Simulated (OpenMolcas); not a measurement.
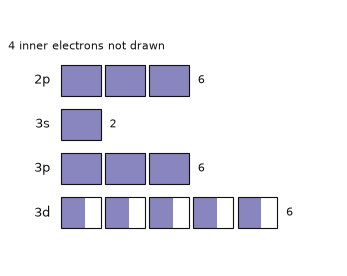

Figure 1. The outer shells of the leading configuration of the lowest level: a box for each of the 2l + 1 orbitals, shaded by the share of the shell that is filled, with the electron count at the right.

## Multiconfigurational calculation: Ni⁴⁺ (part 1 of 2)

Ni⁴⁺, among 6 point charges of −2.2 e at 1.79 Å, octahedron (Oh), whose field is part of the energies. Computed at this level: state-averaged CASSCF, active space 6 electrons in the shell 3d, basis ANO-RCC-VDZP, DKH2 scalar Hamiltonian, spin-orbit coupling by RASSI with atomic mean-field integrals (OpenMolcas).

### Input file
```
&GATEWAY
Coord
1

Ni 0.0 0.0 0.0
Basis=ANO-RCC-VDZP
Group=XYZ
NoMove
AngMom=0.0 0.0 0.0
AMFI
XField
3 Angstrom 0
1.790000 0.000000 0.000000 -2.200000
0.000000 1.790000 0.000000 -2.200000
0.000000 0.000000 1.790000 -2.200000
&SEWARD
&RASSCF
FileOrb=start.orb
Symmetry=1
Spin=5
nActEl=6 0 0
Inactive=3 6
Ras2=5 0
CIRoot=5 5 1
SDav=5
CIMx=300
Iter=120 100
PrWF=0.3
OrbListing=Nothing
MaxOrb=0
>>> COPY $Project.JobIph JOB001
&RASSCF
FileOrb=start.orb
Symmetry=1
Spin=3
nActEl=6 0 0
Inactive=3 6
Ras2=5 0
CIRoot=45 45 1
SDav=45
CIMx=300
Iter=120 100
PrWF=0.3
OrbListing=Nothing
MaxOrb=0
>>> COPY $Project.JobIph JOB002
&RASSCF
FileOrb=start.orb
Symmetry=1
Spin=1
nActEl=6 0 0
Inactive=3 6
Ras2=5 0
CIRoot=50 50 1
SDav=50
CIMx=300
Iter=120 100
PrWF=0.3
OrbListing=Nothing
MaxOrb=0
>>> COPY $Project.JobIph JOB003
&RASSI
NrOfJobIphs=3 5 45 50
1 2 3 4 5
1 2 3 4 5 6 7 8 9 10 11 12 13 14 15 16 17 18 19 20 21 22 23 24 25 26 27
28 29 30 31 32 33 34 35 36 37 38 39 40 41 42 43 44 45
1 2 3 4 5 6 7 8 9 10 11 12 13 14 15 16 17 18 19 20 21 22 23 24 25 26 27
28 29 30 31 32 33 34 35 36 37 38 39 40 41 42 43 44 45 46 47 48 49 50
IphNames
JOB001
JOB002
JOB003
EJob
SpinOrbit
DIPRint=1.0
SOCoupling=1000.0
Subsets=2
Property=9
'ANGMOM' 1 'ANGMOM' 2 'ANGMOM' 3 'MLTPL  1' 1 'MLTPL  1' 2 'MLTPL  1' 3
'AMFI' 1 'AMFI' 2 'AMFI' 3
SOProperty=3
'ANGMOM' 1 'ANGMOM' 2 'ANGMOM' 3
```

The file start.orb holds starting orbitals from an earlier step. A driver script formed the levels outside the program, from RASSI's spin-orbit matrix and the active-space energies, averaged over the components of each term or state.

Hardware: 1 CPU thread, shared host.

Launched with:
```bash
OMP_NUM_THREADS=1 MOLCAS_MEM=1689 MOLCAS_PROJECT=a pymolcas a.inp > a.log  # once for each step of the input, in one work folder
```

### Output (extracts)
```
--- SEWARD ---
Basis set label: NI.ANO-RCC...5S4P2D1F.

      Electronic valence basis set:
      ------------------
      Associated Effective Charge  28.000000 au
      Associated Actual Charge     28.000000 au
      Nuclear Model: Point charge

      Shell  nPrim  nBasis  Cartesian Spherical Contaminant
         s      21       5        X
         p      15       4        X
         d      10       2                 X
         f       6       1                 X
                  Relativistic Douglas-Kroll-Hess integrals:
                    - DKH order of Hamiltonian: 2
                    - DKH order of Properties : 0
                  Atomic mean-field integrals
--- RASSCF ---
Wave function specifications:
      -----------------------------

      Number of closed shell electrons          18
      Number of electrons in active shells       6
      Max number of holes in RAS1 space          0
      Max nr of electrons in RAS3 space          0
      Number of inactive orbitals                9
      Number of active orbitals                  5
      Number of secondary orbitals              20
      Spin quantum number                      2.0
      State symmetry                             1
Orbital specifications:
      -----------------------

      Symmetry species                           1   2
                                                ag  au
      Frozen orbitals                            0   0
      Inactive orbitals                          3   6
      Active orbitals                            5   0
      RAS1 orbitals                              0   0
      RAS2 orbitals                              5   0
      RAS3 orbitals                              0   0
      Secondary orbitals                         7  13
      Deleted orbitals                           0   0
      Number of basis functions                 15  19
      Number of CSFs                             5
      Number of root(s) required                 5
      Iter CI   SX   CI       RASSCF       Energy    max ROT     max BLB   max BLB  Level Ln srch  Step   QN
          iter iter root      energy       change     param      element    value   shift minimum  type update
 Nr of preliminary CI iterations:   1
      Total energies have been shifted. Add                -1000.00 au
        1   1    6    0  -529.73665266    0.00E+00  -2.13E-01*   8  15 1  8.90E-01*  0.00   0.00    SX    NO
        2   1    6    0  -530.56638683   -8.30E-01* -3.77E-02    6  12 2  4.08E-01*  0.25   0.00    SX    NO
        3   1    5    0  -530.60681528   -4.04E-02* -2.68E-02    4  10 2 -7.73E-02*  0.08   0.00    SX    NO
        4   1    5    0  -530.61227658   -5.46E-03*  1.30E-02    6  12 2  6.04E-02*  0.17   0.00    SX    NO
        5   1    5    0  -530.61386834   -1.59E-03* -4.46E-03    6  12 2 -2.87E-02*  0.12   0.66    QN   YES
        6   1    4    0  -530.61443066   -5.62E-04* -6.22E-05    8  15 1  2.41E-04*  0.14   1.01    QN   YES
        7   1    3    0  -530.61443073   -6.65E-08* -4.46E-06    5  11 2  2.34E-05   0.14   1.04    QN   YES
        8   1    2    0  -530.61443073   -4.52E-10   2.77E-07    6  12 2  3.74E-06   0.14   1.10    QN   YES
      Convergence after  8 iterations
        9   1    2    0  -530.61443073   -4.55E-12   2.77E-07    5  11 2  1.14E-07   0.14   1.10    QN   YES
      Natural orbitals and occupation numbers for root  1
      sym 1:   2.000000   1.000000   1.000000   1.000000   1.000000
      Natural orbitals and occupation numbers for root  2
      sym 1:   1.000000   2.000000   1.000000   1.000000   1.000000
      Natural orbitals and occupation numbers for root  3
      sym 1:   1.000000   1.000000   1.000000   2.000000   1.000000
::    RASSCF root number  1 Total energy:  -1530.62230613
::    RASSCF root number  2 Total energy:  -1530.62230613
::    RASSCF root number  3 Total energy:  -1530.62230613
::    RASSCF root number  4 Total energy:  -1530.60261763
::    RASSCF root number  5 Total energy:  -1530.60261763
--- RASSCF ---
Wave function specifications:
      -----------------------------

      Number of closed shell electrons          18
      Number of electrons in active shells       6
      Max number of holes in RAS1 space          0
      Max nr of electrons in RAS3 space          0
      Number of inactive orbitals                9
      Number of active orbitals                  5
      Number of secondary orbitals              20
      Spin quantum number                      1.0
      State symmetry                             1
Orbital specifications:
      -----------------------

      Symmetry species                           1   2
                                                ag  au
      Frozen orbitals                            0   0
      Inactive orbitals                          3   6
      Active orbitals                            5   0
      RAS1 orbitals                              0   0
      RAS2 orbitals                              5   0
      RAS3 orbitals                              0   0
      Secondary orbitals                         7  13
      Deleted orbitals                           0   0
      Number of basis functions                 15  19
      Number of CSFs                            45
      Number of root(s) required                45
      Iter CI   SX   CI       RASSCF       Energy    max ROT     max BLB   max BLB  Level Ln srch  Step   QN
          iter iter root      energy       change     param      element    value   shift minimum  type update
 Nr of preliminary CI iterations:   1
      Total energies have been shifted. Add                -1000.00 au
        1   1    3    0  -530.41122918    0.00E+00  -8.52E-03    6  13 1 -2.40E-02*  0.14   0.00    SX    NO
        2   1    5    0  -530.41191301   -6.84E-04* -2.86E-03    6  12 2 -1.81E-02*  0.11   0.00    SX    NO
        3   1    4    0  -530.41201540   -1.02E-04* -1.81E-03    6  12 2  6.98E-03*  0.12   0.00    SX    NO
        4   1    4    0  -530.41204316   -2.78E-05* -9.28E-04    6  12 2 -4.17E-03*  0.12   0.00    SX    NO
        5   1    4    0  -530.41205103   -7.88E-06*  3.29E-04    6  12 2  2.17E-03*  0.12   0.65    QN   YES
        6   1    3    0  -530.41205424   -3.21E-06* -1.65E-06    7  14 1 -5.52E-06   0.12   1.00    QN   YES
        7   1    2    0  -530.41205424   -4.87E-11  -1.66E-07    6  12 2 -1.17E-06   0.12   1.14    QN   YES
      Convergence after  7 iterations
        8   1    2    0  -530.41205424   -2.05E-12  -1.66E-07    6  12 2 -5.21E-08   0.12   1.14    QN   YES
      Natural orbitals and occupation numbers for root  1
      sym 1:   1.191525   1.770815   0.326403   0.986357   1.724900
      Natural orbitals and occupation numbers for root  2
      sym 1:   1.725884   1.770525   0.987424   0.325360   1.190807
      Natural orbitals and occupation numbers for root  3
      sym 1:   1.744453   1.769600   0.301392   1.012783   1.171771
::    RASSCF root number  1 Total energy:  -1530.49691262
::    RASSCF root number  2 Total energy:  -1530.49691262
::    RASSCF root number  3 Total energy:  -1530.49691262
::    RASSCF root number  4 Total energy:  -1530.49021411
::    RASSCF root number  5 Total energy:  -1530.49021411
::    RASSCF root number  6 Total energy:  -1530.49021411
::    RASSCF root number  7 Total energy:  -1530.48295238
::    RASSCF root number  8 Total energy:  -1530.48295238
::    RASSCF root number  9 Total energy:  -1530.48295238
::    RASSCF root number 10 Total energy:  -1530.47711705
::    RASSCF root number 11 Total energy:  -1530.47711705
::    RASSCF root number 12 Total energy:  -1530.46902760
::    RASSCF root number 13 Total energy:  -1530.46902760
::    RASSCF root number 14 Total energy:  -1530.46902760
::    RASSCF root number 15 Total energy:  -1530.46376441
::    RASSCF root number 16 Total energy:  -1530.46376441
::    RASSCF root number 17 Total energy:  -1530.46376441
::    RASSCF root number 18 Total energy:  -1530.45686490
::    RASSCF root number 19 Total energy:  -1530.45656754
::    RASSCF root number 20 Total energy:  -1530.45656754
::    RASSCF root number 21 Total energy:  -1530.45656754
::    RASSCF root number 22 Total energy:  -1530.45341908
::    RASSCF root number 23 Total energy:  -1530.45341908
::    RASSCF root number 24 Total energy:  -1530.45341908
::    RASSCF root number 25 Total energy:  -1530.44573972
::    RASSCF root number 26 Total energy:  -1530.44573972
::    RASSCF root number 27 Total energy:  -1530.43763758
::    RASSCF root number 28 Total energy:  -1530.43568581
::    RASSCF root number 29 Total energy:  -1530.43568581
::    RASSCF root number 30 Total energy:  -1530.43568581
--- RASSCF ---
Wave function specifications:
      -----------------------------

      Number of closed shell electrons          18
      Number of electrons in active shells       6
      Max number of holes in RAS1 space          0
      Max nr of electrons in RAS3 space          0
      Number of inactive orbitals                9
      Number of active orbitals                  5
      Number of secondary orbitals              20
      Spin quantum number                      0.0
      State symmetry                             1
Orbital specifications:
      -----------------------

      Symmetry species                           1   2
                                                ag  au
      Frozen orbitals                            0   0
      Inactive orbitals                          3   6
      Active orbitals                            5   0
      RAS1 orbitals                              0   0
      RAS2 orbitals                              5   0
      RAS3 orbitals                              0   0
      Secondary orbitals                         7  13
      Deleted orbitals                           0   0
      Number of basis functions                 15  19
      Number of CSFs                            50
      Number of root(s) required                50
      Iter CI   SX   CI       RASSCF       Energy    max ROT     max BLB   max BLB  Level Ln srch  Step   QN
          iter iter root      energy       change     param      element    value   shift minimum  type update
 Nr of preliminary CI iterations:   1
      Total energies have been shifted. Add                -1000.00 au
        1   1    3    0  -530.31127865    0.00E+00   3.36E-03    6  13 1 -9.78E-03*  0.12   0.00    SX    NO
        2   1    4    0  -530.31144814   -1.69E-04*  1.17E-03    6  10 2 -8.80E-03*  0.11   0.00    SX    NO
        3   1    4    0  -530.31147459   -2.65E-05* -7.40E-04    6  10 2  3.48E-03*  0.11   0.00    SX    NO
        4   1    4    0  -530.31148194   -7.35E-06* -3.86E-04    6  10 2 -2.09E-03*  0.11   0.00    SX    NO
        5   1    4    0  -530.31148410   -2.16E-06* -1.38E-04    6  10 2  1.11E-03*  0.11   0.65    QN   YES
        6   1    3    0  -530.31148501   -9.10E-07* -4.77E-07    6  10 2 -1.85E-06   0.11   1.00    QN   YES
        7   1    2    0  -530.31148501   -1.11E-11   5.66E-08    6  10 2 -5.07E-07   0.11   1.06    QN   YES
      Convergence after  7 iterations
        8   1    2    0  -530.31148501    9.09E-13   5.66E-08    4  16 2 -5.22E-09   0.11   1.06    QN   YES
      Natural orbitals and occupation numbers for root  1
      sym 1:   1.884022   0.173968   0.173968   1.884022   1.884022
      Natural orbitals and occupation numbers for root  2
      sym 1:   1.922551   0.737180   0.419973   1.634233   1.286062
      Natural orbitals and occupation numbers for root  3
      sym 1:   1.155931   0.300456   0.856704   1.765252   1.921657
::    RASSCF root number  1 Total energy:  -1530.44490469
::    RASSCF root number  2 Total energy:  -1530.43448913
::    RASSCF root number  3 Total energy:  -1530.43448913
::    RASSCF root number  4 Total energy:  -1530.43448913
::    RASSCF root number  5 Total energy:  -1530.42436512
::    RASSCF root number  6 Total energy:  -1530.42436512
::    RASSCF root number  7 Total energy:  -1530.42436512
::    RASSCF root number  8 Total energy:  -1530.41477547
::    RASSCF root number  9 Total energy:  -1530.41477547
::    RASSCF root number 10 Total energy:  -1530.41089165
::    RASSCF root number 11 Total energy:  -1530.41014755
::    RASSCF root number 12 Total energy:  -1530.40896966
::    RASSCF root number 13 Total energy:  -1530.40896966
::    RASSCF root number 14 Total energy:  -1530.40896966
::    RASSCF root number 15 Total energy:  -1530.40603013
::    RASSCF root number 16 Total energy:  -1530.40603013
::    RASSCF root number 17 Total energy:  -1530.40603013
::    RASSCF root number 18 Total energy:  -1530.39888356
::    RASSCF root number 19 Total energy:  -1530.39888356
::    RASSCF root number 20 Total energy:  -1530.39100004
::    RASSCF root number 21 Total energy:  -1530.39100004
::    RASSCF root number 22 Total energy:  -1530.39100004
::    RASSCF root number 23 Total energy:  -1530.36615386
::    RASSCF root number 24 Total energy:  -1530.36117671
::    RASSCF root number 25 Total energy:  -1530.36117671
::    RASSCF root number 26 Total energy:  -1530.36117671
::    RASSCF root number 27 Total energy:  -1530.34337911
::    RASSCF root number 28 Total energy:  -1530.34337911
::    RASSCF root number 29 Total energy:  -1530.31617744
::    RASSCF root number 30 Total energy:  -1530.31246215
```

(Continued in part 2.) Outcome of the run: converged.

Cost: the OpenMolcas run behind this took 30 s of wall time on one thread (processor not recorded).
